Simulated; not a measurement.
# How NaCl expands on heating

NaCl in the cubic space group Fm3̄m, with a = 5.608 Å. Computed with r²SCAN phonons in the quasi-harmonic approximation.

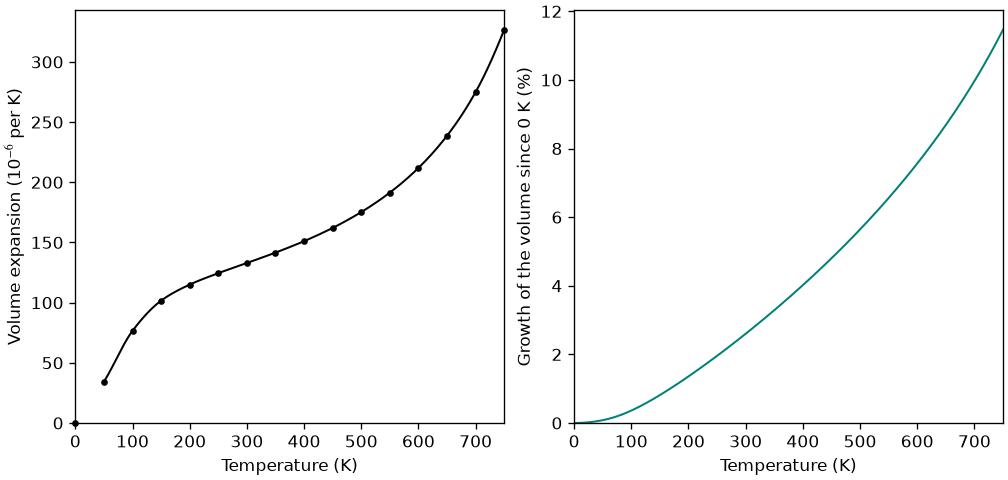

At 300 K the volume grows by 132.9 × 10⁻⁶ per kelvin, which is 44.3 × 10⁻⁶ for a length. From 0 to 750 K the volume grows by 11.46 % in all. These are quasi-harmonic values: phonons at several volumes, no other anharmonic effects.

Measured cost of this study's runs, whether or not they are used above (unnamed code, r2SCAN, NaCl, 2 atoms), all on 4 threads of Arm Neoverse V2, shared host:

| run | k-mesh | cutoff | q-mesh | runs | wall time |
| --- | --- | --- | --- | --- | --- |
| SCF | 6×6×6 | 500 eV | – | 1 | 0.63 s |
| cell relaxation | 8×8×8 | 500 eV | – | 2 | 1.7 to 2.8 s each |
| DFPT phonons and thermal expansion | 8×8×8 | 580 eV | 4×4×4 | 1 | 68 min |
